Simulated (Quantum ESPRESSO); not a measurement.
# Bands by layer and vacuum level of monolayer SiS2, strain +1 %, part 5 of 5

How far below the vacuum do the levels of monolayer SiS2, strain +1 % lie, and where along the normal do they sit?

Quantum ESPRESSO 7.5; DFT, PBEsol, plane waves, ultrasoft GBRV pseudopotentials, scalar-relativistic.

So far, gap on the k-mesh (eV): step 2 (relaxation) 3.37; step 3 (self-consistent run) 3.37.

## (6) Bands by layer (continued)

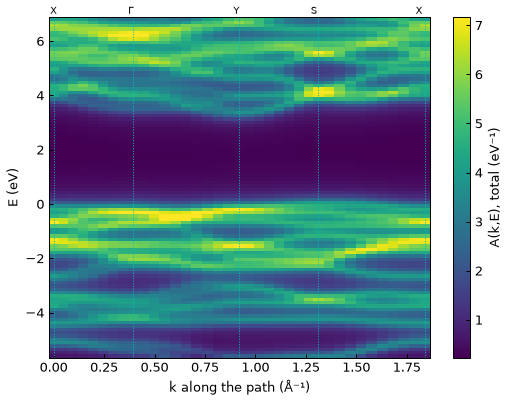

A(k,E), total over k along the path and E. Zero: valence-band maximum.

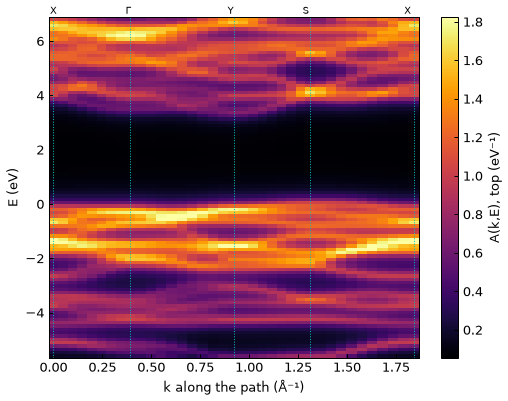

A(k,E), top over k along the path and E. Zero: valence-band maximum.

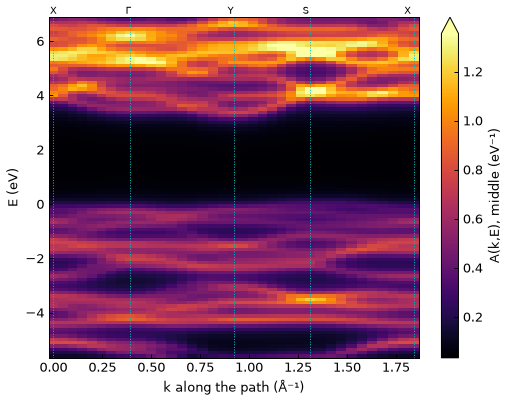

A(k,E), middle over k along the path and E. Zero: valence-band maximum.

Peaks of A(k,E) at the labelled points: for each region the eleven nearest the zero at most, each over 6 % of that point's highest, and the highest may be left out; weight and spread sum the levels within three half widths or 0.3 eV, so near peaks share levels. Peaks of the spectral function, the first 40 of 131 rows:

```csv
point,weight on,E (eV),A (1/eV),weight near the peak,rms spread of levels (eV)
X,total,-5.08,3.618,2,0
X,total,-4.38,3.944,2,0
X,total,-3.7,4.581,4,0.172
X,total,-3.4,4.564,4,0.172
X,total,-2.66,3.949,2,0
X,total,-1.34,7.258,6,0.183
X,total,-0.64,7.322,6,0.23
X,total,-0.2,4.5,6,0.23
X,total,4.06,4.509,4,0.162
X,total,4.32,4.736,4,0.162
X,total,4.94,4.687,4,0.218
X,top,-5.08,0.989,0.566,0
X,top,-4.38,0.767,0.365,0
X,top,-3.72,1.011,0.845,0.172
X,top,-3.42,0.945,0.845,0.172
X,top,-2.66,0.966,0.494,0
X,top,-1.36,1.893,1.607,0.184
X,top,-0.64,1.758,1.48,0.233
X,top,-0.18,1.171,1.48,0.233
X,top,4.04,1.094,0.942,0.162
X,top,4.32,1.072,0.942,0.162
X,top,4.94,1.024,0.908,0.218
X,middle,-5.08,0.816,0.47,0
X,middle,-4.38,0.675,0.342,0
X,middle,-3.7,0.668,0.588,0.172
X,middle,-3.4,0.689,0.588,0.172
X,middle,-2.66,0.6,0.311,0
X,middle,-1.68,0.701,0.692,0.185
X,middle,-1.38,0.769,0.692,0.185
X,middle,-0.66,0.641,0.486,0.224
X,middle,-0.2,0.357,0.486,0.224
X,middle,4.04,1.087,0.876,0.158
X,middle,4.96,0.959,0.927,0.216
Γ,total,-5.2,2.571,2,0.132
Γ,total,-4.2,5.135,4,0.201
Γ,total,-3.6,4.13,5,0.305
Γ,total,-1.98,6.308,7,0.297
Γ,total,-1.48,5.938,6,0.252
Γ,total,-0.7,6.394,7,0.221
Γ,total,-0.3,7.194,7,0.221
```

States with weight above 0.08 nearest the zero at X of the zone, within the window kept, -5.9 to 6.8 eV (levels that the program groups as degenerate share a row):

```csv
E (eV),"weight, total","weight, top","weight, middle"
-3.73,2.00,0.45,0.28
-3.39,2.00,0.39,0.31
-2.65,2.00,0.49,0.31
-1.71,2.00,0.57,0.30
-1.40,2.00,0.55,0.23
-1.27,2.00,0.48,0.16
-0.68,2.00,0.46,0.18
-0.61,2.00,0.49,0.16
-0.16,2.00,0.54,0.14
4.01,2.00,0.50,0.54
```

States with weight above 0.08 nearest the zero at Γ of the zone, within the window kept, -5.9 to 6.8 eV (levels that the program groups as degenerate share a row):

```csv
E (eV),"weight, total","weight, top","weight, middle"
-1.54,1.00,0.23,0.12
-1.46,1.00,0.28,0.12
-1.45,1.00,0.30,0.13
-0.74,1.00,0.25,0.08
-0.72,1.00,0.26,0.06
-0.69,1.00,0.24,0.12
-0.31,1.00,0.26,0.10
-0.30,1.00,0.23,0.07
-0.29,1.00,0.26,0.08
-0.19,1.00,0.23,0.08
```

States with weight above 0.08 nearest the zero at Y of the zone, within the window kept, -5.9 to 6.8 eV (levels that the program groups as degenerate share a row):

```csv
E (eV),"weight, total","weight, top","weight, middle"
-3.62,2.00,0.35,0.39
-3.06,2.00,0.44,0.32
-2.34,2.00,0.46,0.32
-2.02,2.00,0.49,0.15
-1.54,2.00,0.59,0.22
-1.50,2.00,0.47,0.22
-0.62,2.00,0.54,0.20
-0.22,2.00,0.50,0.16
-0.20,2.00,0.50,0.11
3.37,2.00,0.35,0.41
```

States with weight above 0.08 nearest the zero at S of the zone, within the window kept, -5.9 to 6.8 eV (levels that the program groups as degenerate share a row):

```csv
E (eV),"weight, total","weight, top","weight, middle"
-3.58,2.00,0.37,0.38
-3.45,2.00,0.41,0.41
-2.27,2.00,0.44,0.23
-2.07,2.00,0.50,0.20
-1.75,2.00,0.57,0.20
-1.16,2.00,0.55,0.25
-0.76,2.00,0.52,0.15
-0.31,2.00,0.48,0.16
0.00,2.00,0.51,0.14
3.99,2.00,0.43,0.31
```

## (7) What came out

- ionisation potential: 6.60 eV
- electron affinity (Kohn–Sham): 3.28 eV

In words: The valence top of monolayer SiS2, strain +1 % lies 6.60 eV below the vacuum and the lowest empty level 3.28 eV. The gap on the path is indirect, from a point between S and X to a point between Γ and Y. At 21.2 eV the valence spectrum has its highest listed peaks within 10.1 eV at 0.3 eV (S 3p), 0.6 eV (S 3p), 1.5 eV (S 3p), 2.3 eV (S 3p) and 3.7 eV (S 3p). At 1486.7 eV the valence spectrum has its highest listed peaks within 13 eV at 0.3 eV (S 3p), 0.6 eV (S 3p), 1.5 eV (S 3p), 5.4 eV (S 3s) and 11.7 eV (S 3s). The shell named is the one with most of the intensity, cross sections included, not always the one with most states there. In the main run, from 1486.7 eV towards hard X-rays the S 3s share grows by 23 points, as its cross section falls more slowly with photon energy than those of the shells it gains on. The structure comes from a computed Materials Project entry, not from a measurement. The strain counts from the parent's lattice, not from this functional's own. Where the k-mesh misses a band edge that the path finds, ionisation potential and affinity are moved to the path's edges (step: bands potential). The affinity uses the Kohn–Sham gap, which is too small, so the true affinity is lower and the true ionisation potential usually higher.

Wall times in the study that this comes from, which may hold more runs than are used here (SiS2, 12 atoms, cutoff 544.2 eV), on shared hosts:

| program | run | level | k-mesh | hardware | wall time |
| --- | --- | --- | --- | --- | --- |
| Quantum ESPRESSO's pw.x | relaxation of atoms | PBEsol+D3(BJ) | 4×4×1 | 4 MPI ranks of Intel Xeon at 2.70GHz | 15 min |
| Quantum ESPRESSO's pw.x | SCF | PBEsol | 4×6×1 | 4 MPI ranks of Intel Xeon at 2.70GHz | 3.4 min |
| Quantum ESPRESSO's pp.x and average.x | post-processing | PBEsol | 4×6×1 | 1 thread of Intel Xeon at 2.70GHz | 6.6 s |
| Quantum ESPRESSO's projwfc.x | projections | PBEsol | 4×6×1 | 4 MPI ranks of Intel Xeon at 2.70GHz | 3.8 s |
| Quantum ESPRESSO's pw.x | bands at fixed density | PBEsol | – | 4 MPI ranks of Intel Xeon at 2.70GHz | 6.8 min |

Each time is that of one step. Some steps read the files of earlier runs, which need not all be listed here.

[Logs are printed without paths, hosts, clocks, repeated set-up lines and the standing remarks that a program may print on its own settings, such as how far it seeks lower states.]

[Hosts, paths, dates, database ids (printed as entryN), source tags and the programs' standing remarks are cut or masked in the printed files.]

[Maps of the electrostatic potential energy from the unnamed code leave out the sawtooth potential of an applied field or a dipole correction, so their vacuum need not be flat; work functions include it.]
